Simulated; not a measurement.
# O vacancy in YOF: how the atoms around it move

An O vacancy in YOF, a crystal with space group R3̄m: charge state −1, in a supercell of 35 atoms whose total spin moment was set to 1 μB. The atoms were relaxed with PBEsol.

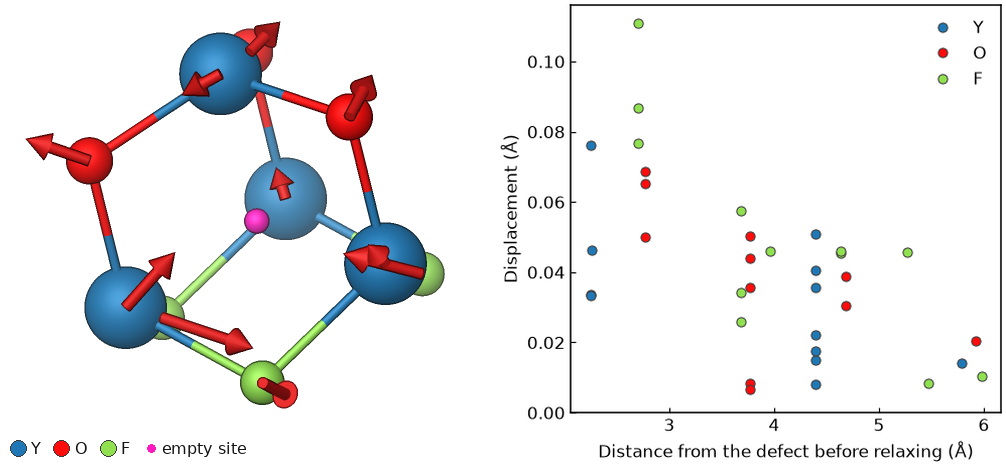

Left: the surroundings of the defect before relaxing, with arrows 14 times as long as the displacements. Right: how far each atom moves.

The nearest neighbours of the empty site are four Y. Their distance from it shrinks from 2.25 to 2.23 Å on average. They don't all do so alike: afterwards they lie between 2.18 and 2.25 Å away. Most of their motion is sideways. The largest displacement is 0.11 Å; beyond 3.3 Å, half the shortest distance between a defect and its periodic image, no atom moves by more than 0.06 Å.

The run (relaxation of atoms, PBEsol, spin-polarised, Y12O11F12, 35 atoms, charge -1, k-mesh 1×1×1, cutoff 420 eV) took 71 s on 2 threads of Arm Neoverse V2, shared host.
